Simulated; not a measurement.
# B_Si in SiO2 (P3_121), charge +1

Aim: the structure, spin and electronic states of B_Si in SiO2 (P3_121) with charge +1. The model is a cell of 72 host atoms with 1 Si taken out and 1 B put in.

Calculated with an electronic-structure code; plane-wave PAW DFT, r2SCAN; relaxation and single points of a defect supercell at fixed charge in a uniform background.

## Step 1: Starting point

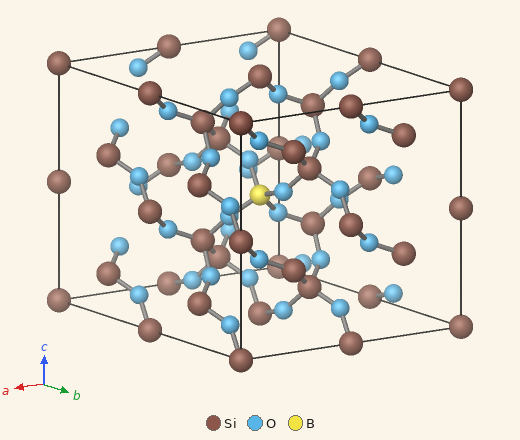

The starting structure, seen from a free direction (silicon brown, oxygen blue, boron yellow). Bonds to atoms that aren't drawn are left out. Some periodic images of atoms are drawn too.

The cell holds 72 atoms: 23 Si, 48 O and 1 B. Its edges and angles: a = 9.842 Å, b = 9.842 Å, c = 10.833 Å, α = 90.0°, β = 90.0°, γ = 120.0°. It derives from SiO2 (space group P3_121). Nearest the centre at fractional (0.266, 0.266, 0.500): B10 at 0.00 Å, O9 at 1.61 Å, O14 at 1.61 Å, O16 at 1.62 Å, O4 at 1.62 Å, Si30 at 3.06 Å, Si38 at 3.06 Å, Si12 at 3.06 Å. The cell carries charge +1.

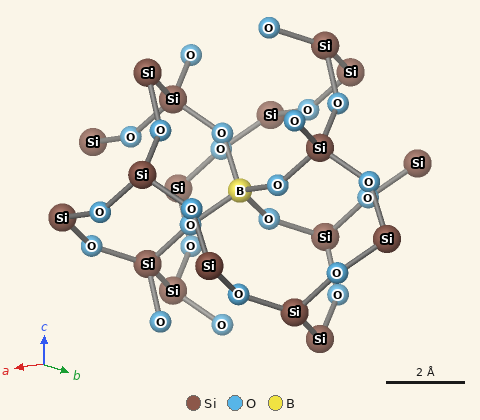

The atoms within 5 Å of the centre.

The host's dielectric constants go in as inputs: (2.49, 2.49, 2.52) for the electrons alone, (4.64, 4.64, 4.86) with the ions, computed on the host (DFPT, PBEsol, on the r2SCAN cell), and a cell off the functional's own equilibrium shifts the ionic part.

The cell's shortest repeat is 9.8 Å.

## Step 2: Geometry, r2SCAN

Each atom starts 0.05 Å or so off its site in a random direction: a symmetric start keeps its symmetry, and would miss off-centre moves and Jahn–Teller distortions. Forces are taken at one point at (¼, ¼, ¼). The cell holds 1 electron fewer than the neutral one, with a uniform background that keeps it neutral on the whole.

A first try with fixed occupations did not converge (80 cycles in all, 48 s). This run has a Fermi–Dirac width of 0.01 eV.

The input, qp1.relax_smeared/input.yaml:

```yaml
crystal:
  lattice:
    - [9.84220413, 0.0, 0.0]
    - [-4.92110207, 8.52359881, 0.0]
    - [0.0, 0.0, 10.83306953]
  atoms:
    - { symbol: Si, position: [0.26551436, 0.26551436, 0.0] }
    - { symbol: Si, position: [0.0, 0.23448564, 0.33333333] }
    - { symbol: Si, position: [0.23448564, 0.0, 0.16666667] }
    - { symbol: O, position: [0.13451903, 0.2066065, 0.39229212] }
    - { symbol: O, position: [0.2933935, 0.42791253, 0.05895878] }
    - { symbol: O, position: [0.07208747, 0.36548097, 0.22562545] }
    - { symbol: O, position: [0.2066065, 0.13451903, 0.10770788] }
    - { symbol: O, position: [0.36548097, 0.07208747, 0.27437455] }
    - { symbol: O, position: [0.42791253, 0.2933935, 0.44104122] }
    - { symbol: B, position: [0.26551436, 0.26551436, 0.5] }
    - { symbol: Si, position: [0.0, 0.23448564, 0.83333333] }
    - { symbol: Si, position: [0.23448564, 0.0, 0.66666667] }
    - { symbol: O, position: [0.13451903, 0.2066065, 0.89229212] }
    - { symbol: O, position: [0.2933935, 0.42791253, 0.55895878] }
    - { symbol: O, position: [0.07208747, 0.36548097, 0.72562545] }
    - { symbol: O, position: [0.2066065, 0.13451903, 0.60770788] }
    - { symbol: O, position: [0.36548097, 0.07208747, 0.77437455] }
    - { symbol: O, position: [0.42791253, 0.2933935, 0.94104122] }
    - { symbol: Si, position: [0.26551436, 0.76551436, 0.0] }
    - { symbol: Si, position: [0.0, 0.73448564, 0.33333333] }
    - { symbol: Si, position: [0.23448564, 0.5, 0.16666667] }
    - { symbol: O, position: [0.13451903, 0.7066065, 0.39229212] }
    - { symbol: O, position: [0.2933935, 0.92791253, 0.05895878] }
    - { symbol: O, position: [0.07208747, 0.86548097, 0.22562545] }
    - { symbol: O, position: [0.2066065, 0.63451903, 0.10770788] }
    - { symbol: O, position: [0.36548097, 0.57208747, 0.27437455] }
    - { symbol: O, position: [0.42791253, 0.7933935, 0.44104122] }
    - { symbol: Si, position: [0.26551436, 0.76551436, 0.5] }
    - { symbol: Si, position: [0.0, 0.73448564, 0.83333333] }
    - { symbol: Si, position: [0.23448564, 0.5, 0.66666667] }
    - { symbol: O, position: [0.13451903, 0.7066065, 0.89229212] }
    - { symbol: O, position: [0.2933935, 0.92791253, 0.55895878] }
    - { symbol: O, position: [0.07208747, 0.86548097, 0.72562545] }
    - { symbol: O, position: [0.2066065, 0.63451903, 0.60770788] }
    - { symbol: O, position: [0.36548097, 0.57208747, 0.77437455] }
    - { symbol: O, position: [0.42791253, 0.7933935, 0.94104122] }
    - { symbol: Si, position: [0.76551436, 0.26551436, 0.0] }
    - { symbol: Si, position: [0.5, 0.23448564, 0.33333333] }
    - { symbol: Si, position: [0.73448564, 0.0, 0.16666667] }
    - { symbol: O, position: [0.63451903, 0.2066065, 0.39229212] }
    - { symbol: O, position: [0.7933935, 0.42791253, 0.05895878] }
    - { symbol: O, position: [0.57208747, 0.36548097, 0.22562545] }
    - { symbol: O, position: [0.7066065, 0.13451903, 0.10770788] }
    - { symbol: O, position: [0.86548097, 0.07208747, 0.27437455] }
    - { symbol: O, position: [0.92791253, 0.2933935, 0.44104122] }
    - { symbol: Si, position: [0.76551436, 0.26551436, 0.5] }
    - { symbol: Si, position: [0.5, 0.23448564, 0.83333333] }
    - { symbol: Si, position: [0.73448564, 0.0, 0.66666667] }
    - { symbol: O, position: [0.63451903, 0.2066065, 0.89229212] }
    - { symbol: O, position: [0.7933935, 0.42791253, 0.55895878] }
    - { symbol: O, position: [0.57208747, 0.36548097, 0.72562545] }
    - { symbol: O, position: [0.7066065, 0.13451903, 0.60770788] }
    - { symbol: O, position: [0.86548097, 0.07208747, 0.77437455] }
    - { symbol: O, position: [0.92791253, 0.2933935, 0.94104122] }
    - { symbol: Si, position: [0.76551436, 0.76551436, 0.0] }
    - { symbol: Si, position: [0.5, 0.73448564, 0.33333333] }
    - { symbol: Si, position: [0.73448564, 0.5, 0.16666667] }
    - { symbol: O, position: [0.63451903, 0.7066065, 0.39229212] }
    - { symbol: O, position: [0.7933935, 0.92791253, 0.05895878] }
    - { symbol: O, position: [0.57208747, 0.86548097, 0.22562545] }
    - { symbol: O, position: [0.7066065, 0.63451903, 0.10770788] }
    - { symbol: O, position: [0.86548097, 0.57208747, 0.27437455] }
    - { symbol: O, position: [0.92791253, 0.7933935, 0.44104122] }
    - { symbol: Si, position: [0.76551436, 0.76551436, 0.5] }
    - { symbol: Si, position: [0.5, 0.73448564, 0.83333333] }
    - { symbol: Si, position: [0.73448564, 0.5, 0.66666667] }
    - { symbol: O, position: [0.63451903, 0.7066065, 0.89229212] }
    - { symbol: O, position: [0.7933935, 0.92791253, 0.55895878] }
    - { symbol: O, position: [0.57208747, 0.86548097, 0.72562545] }
    - { symbol: O, position: [0.7066065, 0.63451903, 0.60770788] }
    - { symbol: O, position: [0.86548097, 0.57208747, 0.77437455] }
    - { symbol: O, position: [0.92791253, 0.7933935, 0.94104122] }
  host:
    repeats: [2, 2, 2]
    atoms:
      - { symbol: Si, position: [0.53102872, 0.53102872, 0.0] }
      - { symbol: Si, position: [0.0, 0.46897128, 0.66666667] }
      # ... 7 more atoms of the perfect host
total_charge: 1
basis:
  ecutwfc: 500
  xc_grid: 2
hamiltonian:
  xc: r2scan
  pseudopotentials: { kind: paw, paw: { folder: soft_1 } }
kpoints:
  mp_grid: { grid: [1, 1, 1], shift: [0.25, 0.25, 0.25] }
scf:
  occupations: { method: fermi_dirac, width: 0.01 }
  max_iter: 80
output:
  forces: true
  charged_corrections:
    epsilon: [2.49, 2.49, 2.52]
    static_epsilon: [4.64, 4.64, 4.86]
    defect_position: [0.265514, 0.265514, 0.5]
relax:
  f_tol: 0.02
  max_steps: 80
  random_displacement: { amplitude: 0.05, seed: 956 }
checkpoint:
  write: "../qp1.relax_smeared.run"
  compress: false
  write_wavefunctions: true
  write_every: 100000
```

Launch:

```sh
$ dft run input.yaml --threads 8 --pin off --max-ram 22609MiB --backend cpu --events-out ev --progress --plain --runs-dir out
```

Numbers of over 12 decimals in the logs are rounded to 6 here.

The log of the run:

```text
[... repeated set-up lines and file paths are left out, and long positions are rounded to six places ...]
Engine: dft, aarch64-unknown-linux-gnu
Pseudopotentials: kind: paw
Pseudopotential: Si, paw, valence charge 4, recommended cutoff 500 eV (meta_gga), soft_1/Si.paw
Pseudopotential: O, paw, valence charge 6, recommended cutoff 500 eV (meta_gga), soft_1/O.paw
Pseudopotential: B, paw, valence charge 3, recommended cutoff 500 eV (meta_gga), soft_1/B.paw
Functional definition: r2SCAN
  parameter k0 = 0.174
  parameter k1 = 0.065
  parameter a1 = 4.9479
  exchange = r2scan_x(k0 = k0, k1 = k1, a1 = a1)
  correlation = r2scan_c
Crystal: 72 atoms, lattice volume = 908.797 Å³
Basis set: ecut = 500 eV, 23025 PW (Γ), exchange–correlation on 144×144×160 points (8 copies of the dense FFT grid, shifted against one another)
Bands: 263, of which v1, the nominal top of the filled ones, is band 191 counted from 1 (190 counted from 0)
Symmetry: 1 space group operations
k-points: 1
Non-local potential: Si, projectors of the file, l = 0: 2, l = 1: 2, l = 2: 1
Non-local potential: O, projectors of the file, l = 0: 2, l = 1: 2, l = 2: 1
Non-local potential: B, projectors of the file, l = 0: 2, l = 1: 2, l = 2: 1
PAW form: soft (Blöchl's): semilocal exchange-correlation on the pseudo side does not see the compensation charge
PAW frozen core: Si, regenerated for the run's functional (the file was generated under x = pbe(κ = 0.804, μ = 0.219515), c = pbe(β = 0.066725))
PAW frozen core: O, regenerated for the run's functional (the file was generated under x = pbe(κ = 0.804, μ = 0.219515), c = pbe(β = 0.066725))
PAW frozen core: B, regenerated for the run's functional (the file was generated under x = pbe(κ = 0.804, μ = 0.219515), c = pbe(β = 0.066725))
PAW one-centre angular grid: Si, 302 points (default); XC on 160 Gauss nodes
PAW one-centre angular grid: O, 302 points (default); XC on 160 Gauss nodes
PAW one-centre angular grid: B, 302 points (default); XC on 223 of its mesh's 2233 points in the sphere
Initial density: superposition of atomic densities (chi_scale 0.1, normalization cell, long waves kept (reshape's long-wave potential 0.09 eV rms))
Initial wavefunctions: pseudopotential atomic-orbital guess
Functional: x = r2scan, c = r2scan; τ floored in thin density (d = 2e-4 eV/Å³)
SCF iter   1: F=—  HF=-42264.289223 eV  |F-HF|=—  |Δ(HF+E_count)|=         —  Δρ=1.35e-1  dr2=1.55e2  dr2_τ=1.64e1  ethr=3.10e-3  ⟨swp⟩=6.0  Hψ=1172  notcnv=0  defer=34
preconditioner: auto → Resta (q_TF=auto, 2.361 Å⁻¹)  ε∞=2.6  [insulator: Δε(μ)=0.140 eV  Ē_g=19.033 eV  σ=0.010 eV  W_gap=1.00  n_scr=212 (ndim 8)  ℏωp=24.1 eV  f_vac=0.005  D(μ)=0.36/eV (n_scr^D=0)  ε∞_Penn≈2.6]
SCF iter   2: F=—  HF=-42232.436066 eV  |F-HF|=—  |Δ(HF+E_count)|=    3.19e1  Δρ=5.58e-2  dr2=2.12e1  dr2_τ=4.21e0  ethr=3.10e-3  ⟨swp⟩=4.0  Hψ=646  notcnv=0  defer=67
SCF iter   3: F=—  HF=-42233.638137 eV  |F-HF|=—  |Δ(HF+E_count)|=    1.20e0  Δρ=3.90e-2  dr2=1.28e1  dr2_τ=1.04e0  ethr=3.10e-3  ⟨swp⟩=3.0  Hψ=457  notcnv=0  defer=67
SCF iter   4: F=—  HF=-42233.742731 eV  |F-HF|=—  |Δ(HF+E_count)|=   1.05e-1  Δρ=2.81e-2  dr2=6.87e0  dr2_τ=5.60e-1  ethr=3.10e-3  ⟨swp⟩=2.0  Hψ=499  notcnv=0  defer=67
SCF iter   5: F=—  HF=-42233.231317 eV  |F-HF|=—  |Δ(HF+E_count)|=   5.11e-1  Δρ=1.96e-2  dr2=5.46e0  dr2_τ=2.41e-1  ethr=1.80e-3  ⟨swp⟩=2.0  Hψ=307  notcnv=0  defer=67
SCF iter   6: F=—  HF=-42233.290392 eV  |F-HF|=—  |Δ(HF+E_count)|=   5.91e-2  Δρ=2.44e-2  dr2=6.81e0  dr2_τ=2.36e-1  ethr=1.43e-3  ⟨swp⟩=3.0  Hψ=301  notcnv=0  defer=67
SCF iter   7: F=—  HF=-42233.532501 eV  |F-HF|=—  |Δ(HF+E_count)|=   2.42e-1  Δρ=2.02e-2  dr2=4.78e0  dr2_τ=3.05e-1  ethr=1.43e-3  ⟨swp⟩=2.0  Hψ=307  notcnv=0  defer=67
SCF iter   8: F=—  HF=-42233.205565 eV  |F-HF|=—  |Δ(HF+E_count)|=   3.27e-1  Δρ=1.33e-2  dr2=2.16e0  dr2_τ=7.44e-2  ethr=1.25e-3  ⟨swp⟩=2.0  Hψ=198  notcnv=0  defer=67
SCF iter   9: F=—  HF=-42233.003790 eV  |F-HF|=—  |Δ(HF+E_count)|=   2.02e-1  Δρ=7.84e-3  dr2=8.22e-1  dr2_τ=1.86e-2  ethr=5.65e-4  ⟨swp⟩=4.0  Hψ=312  notcnv=0  defer=65
SCF iter  10: F=—  HF=-42232.973186 eV  |F-HF|=—  |Δ(HF+E_count)|=   3.06e-2  Δρ=1.31e-2  dr2=1.90e0  dr2_τ=6.73e-2  ethr=2.15e-4  ⟨swp⟩=3.0  Hψ=209  notcnv=0  defer=65  recentre
SCF iter  11: F=—  HF=-42232.968379 eV  |F-HF|=—  |Δ(HF+E_count)|=   4.81e-3  Δρ=1.09e-2  dr2=1.47e0  dr2_τ=3.84e-2  ethr=2.15e-4  ⟨swp⟩=3.0  Hψ=302  notcnv=0  defer=65
SCF iter  12: F=—  HF=-42232.907786 eV  |F-HF|=—  |Δ(HF+E_count)|=   6.06e-2  Δρ=4.39e-3  dr2=3.06e-1  dr2_τ=1.11e-2  ethr=2.15e-4  ⟨swp⟩=3.0  Hψ=203  notcnv=0  defer=65
SCF iter  13: F=—  HF=-42232.903128 eV  |F-HF|=—  |Δ(HF+E_count)|=   4.66e-3  Δρ=4.95e-3  dr2=2.39e-1  dr2_τ=1.25e-2  ethr=8.02e-5  ⟨swp⟩=3.0  Hψ=205  notcnv=0  defer=65
SCF iter  14: F=—  HF=-42232.894698 eV  |F-HF|=—  |Δ(HF+E_count)|=   8.43e-3  Δρ=2.99e-3  dr2=1.44e-1  dr2_τ=4.19e-3  ethr=6.24e-5  ⟨swp⟩=1.0  Hψ=303  notcnv=0  defer=65
SCF iter  15: F=—  HF=-42232.897852 eV  |F-HF|=—  |Δ(HF+E_count)|=   3.15e-3  Δρ=2.44e-3  dr2=1.03e-1  dr2_τ=3.49e-3  ethr=3.78e-5  ⟨swp⟩=3.0  Hψ=205  notcnv=0  defer=65
SCF iter  16: F=—  HF=-42232.892974 eV  |F-HF|=—  |Δ(HF+E_count)|=   4.88e-3  Δρ=1.62e-3  dr2=4.99e-2  dr2_τ=7.44e-4  ethr=2.69e-5  ⟨swp⟩=1.0  Hψ=198  notcnv=0  defer=65
[...]
relax step   2: F+E_penalty+E_count = -42235.44038869 eV  Δ(F+E_penalty+E_count) = -2.549e0 eV  max|allowed force component| = 2.258e0 eV/Å  Δτ_max = 0.1071 Å  (14 SCF iters, dr2 threshold 1.00e-4 eV, accepted)
relax step   3: F+E_penalty+E_count = -42236.89361945 eV  Δ(F+E_penalty+E_count) = -1.453e0 eV  max|allowed force component| = 2.772e-1 eV/Å  Δτ_max = 0.1828 Å  (15 SCF iters, dr2 threshold 1.00e-4 eV, accepted)
relax step   4: F+E_penalty+E_count = -42236.94399548 eV  Δ(F+E_penalty+E_count) = -5.038e-2 eV  max|allowed force component| = 2.813e-1 eV/Å  Δτ_max = 0.1353 Å  (16 SCF iters, dr2 threshold 4.80e-6 eV, accepted)
relax step   5: F+E_penalty+E_count = -42236.95538894 eV  Δ(F+E_penalty+E_count) = -1.139e-2 eV  max|allowed force component| = 6.933e-2 eV/Å  Δτ_max = 0.0895 Å  (10 SCF iters, dr2 threshold 4.95e-6 eV, accepted)
relax step   6: F+E_penalty+E_count = -42236.95711422 eV  Δ(F+E_penalty+E_count) = -1.725e-3 eV  max|allowed force component| = 3.518e-2 eV/Å  Δτ_max = 0.0226 Å  (14 SCF iters, accepted)
[...]
relax step   7: F+E_penalty+E_count = -42236.95740167 eV  Δ(F+E_penalty+E_count) = -2.874e-4 eV  max|allowed force component| = 1.967e-2 eV/Å  Δτ_max = 0.0047 Å  (12 SCF iters, accepted)
NSCF: frozen V_eff on 1 k-points
the band table was solved once a step of the walk had ended and its energy, with any forces and stress, was formed, with the checks that follow a solve (1243 applications of the Hamiltonian). They found nothing against the state; [...]
iter 1 solved again at ethr=1.20e-11 eV; its pass at ethr=3.10e-3 eV (dr2=4.59e-8 eV) is discarded
SCF iter   1: F=—  HF=-42236.957402 eV  |F-HF|=—  |Δ(HF+E_count)|=         —  Δρ=2.06e-6  dr2=4.51e-8  dr2_τ=9.27e-10  ethr=1.20e-11  ⟨swp⟩=1.0  Hψ=732  notcnv=0
SCF iter   2: F=-42236.957402 eV  HF=-42236.957402 eV  |F-HF|=2.31e-8  |Δ(HF+E_count)|=   1.56e-9  Δρ=1.56e-6  dr2=2.67e-8  dr2_τ=4.79e-10  ethr=1.18e-11  ⟨swp⟩=3.0  Hψ=604  notcnv=0
SCF 8 converged in 2 iterations: F = -42236.957402 eV  dr2 = 2.67e-8
NSCF: frozen V_eff on 1 k-points
the band table was solved once a step of the walk had ended and its energy, with any forces and stress, was formed, with the checks that follow a solve (932 applications of the Hamiltonian). They found nothing against the state; [...]
SCF converged after 2 iterations
Free energy (F): -42236.957402 eV
Harris-Foulkes:  -42236.957402 eV  (|F-HF|=2.31e-8)
Internal energy: -42236.936732 eV  (E = F + TS)
E sigma→0 (E₀):  -42236.947067 eV
Entropy (-TS):   -0.020669 eV (-0.287 meV/atom)
Fermi energy:    1.889467 eV
--- Per-component energies (eV) ---
  E_band       = -2003.737637
  E_kinetic    = 9375.896372
  E_local      = -23591.714974  (includes V_loc(G=0)·N_el)
  E_nonlocal   = 2975.662607
  E_hartree    = 8651.678208
  E_xc         = -4683.367067
  E_vxc        = -6190.020438  (∫ρ·V_xc dr)
  E_paw        = -19961.223489  (= ΣΔE_a)
  E_vpaw       = -2265.516159  (= ΣTr[D̂ρ^β])
  E_aug_tail   = 0.013433  (compensation charges beyond the density's cutoff)
  E_vtau       = 388.584703  (kinetic-family band-sum trace: ∫τ·v_τ [+ j·A + Jᵃ·Aᵃ] dr)
  E_ewald      = -15000.572246
  E_core_change = -3.309578  (= ΣΔE_core)
  E_smearing   = -0.020669  (= −TS)
  E_closure    = -0.000000  (closes the sum)
  E_deformation_potential = 11.723310  (in the stress; not in F)
  Σ components = -42236.957402   (vs F -42236.957402, Δ=0.00e0)
--- Forces (eV/Å), atoms counted from 1 ---
  atom   1  Si    -0.00269954     0.00292055     0.00491516
  atom   2  Si     0.00154218    -0.00209394    -0.00061269
  [... 1 atom left out ...]
  atom   4  O      0.00358512     0.00144666    -0.00770911
  [... 4 atoms left out ...]
  atom   9  O     -0.01655010     0.00313453     0.01960034
  atom  10  B     -0.00859822    -0.00447371     0.00451027
  [... 1 atom left out ...]
  atom  12  Si    -0.00146601    -0.00536217     0.00229746
  [... 1 atom left out ...]
  atom  14  O     -0.00022696     0.00085374    -0.00899650
  [... 1 atom left out ...]
  atom  16  O      0.00551143     0.00807718    -0.00299868
  [... 13 atoms left out ...]
  atom  30  Si     0.00435807    -0.00288156     0.00509088
  [... 1 atom left out ...]
  atom  32  O      0.00098164     0.00135777    -0.00170497
  [... 5 atoms left out ...]
  atom  38  Si     0.00565700    -0.00720054    -0.01094292
  [... 34 atoms left out ...]
  max |Σ_I F_I| component: 5.76e-4 eV/Å
--- Charged-cell corrections in eV (Makov–Payne, q = +1.000 e, ε = [4.640, 4.640, 4.860]) ---
  F (periodic)     = -42236.957402  (uncorrected; the corrections below are reported, never added to it)
  E_corr1          = +0.447975  (monopole, q²α_M/2ε̄L, of the cell on which ε is isotropic)
  F Makov-Payne    = -42236.509427  (F + E_corr1; no measured alignment; for a localised charge, not one spread in a band: unchecked)
  no potential alignment in this run, which stands beside a crystal: run the host's input off dft write-host-input, and read the two finished runs by dft place-levels (neither reads a slab, a wire or a sheet, whose cell leaves a vacuum)
--- Band table (eV) ---
  k-point 0: bands = ["-18.3938", "-18.2197", "-18.1811", "-18.1441", [... 255 left out ...] "14.7851", "14.8590", "14.9307", "14.9647"]
--- Relaxed structure (7 steps of the walk, 7 accepted, 0 SCFs on fresh bases) ---
  F+E_penalty+E_count = -42236.95740167 eV   max|allowed force component| = 1.967e-2 eV/Å
  atoms:
    - { symbol: Si, position: [0.261396, 0.261083, 0.000414] }
    - { symbol: Si, position: [0.003902, 0.233187, 0.341351] }
    [... 1 atom left out ...]
    - { symbol: O, position: [0.137755, 0.206472, 0.406361] }
    [... 4 atoms left out ...]
    - { symbol: O, position: [0.405803, 0.286239, 0.445004] }
    - { symbol: B, position: [0.259716, 0.259239, 0.500801] }
    [... 1 atom left out ...]
    - { symbol: Si, position: [0.234332, 0.003300, 0.660371] }
    [... 1 atom left out ...]
    - { symbol: O, position: [0.285691, 0.405165, 0.556099] }
    [... 1 atom left out ...]
    - { symbol: O, position: [0.208713, 0.138125, 0.595796] }
    [... 13 atoms left out ...]
    - { symbol: Si, position: [0.235340, 0.487265, 0.662293] }
    [... 1 atom left out ...]
    - { symbol: O, position: [0.286995, 0.917943, 0.559830] }
    [... 5 atoms left out ...]
    - { symbol: Si, position: [0.487426, 0.235203, 0.338747] }
    [... 34 atoms left out ...]
```

Run time: 1.9 min. Hardware: 8 threads of Arm Neoverse V2, shared host; peak memory 2.2 GiB; 14 min of CPU time.

(Part 1 of 2 ends here.)

[Logs are printed without paths, hosts, clocks, repeated set-up lines and the standing remarks that a program may print on its own settings, such as how far it seeks lower states.]

[Hosts, paths, dates, database ids (printed as entryN), source tags and the programs' standing remarks are cut or masked in the printed files.]

[A defect's name tells the site on which it was built; relaxed atoms can leave that site.]

[For some hosts the program warned that the k-mesh of the response run may be too coarse for force constants and the static dielectric constant; such warnings are not shown here.]
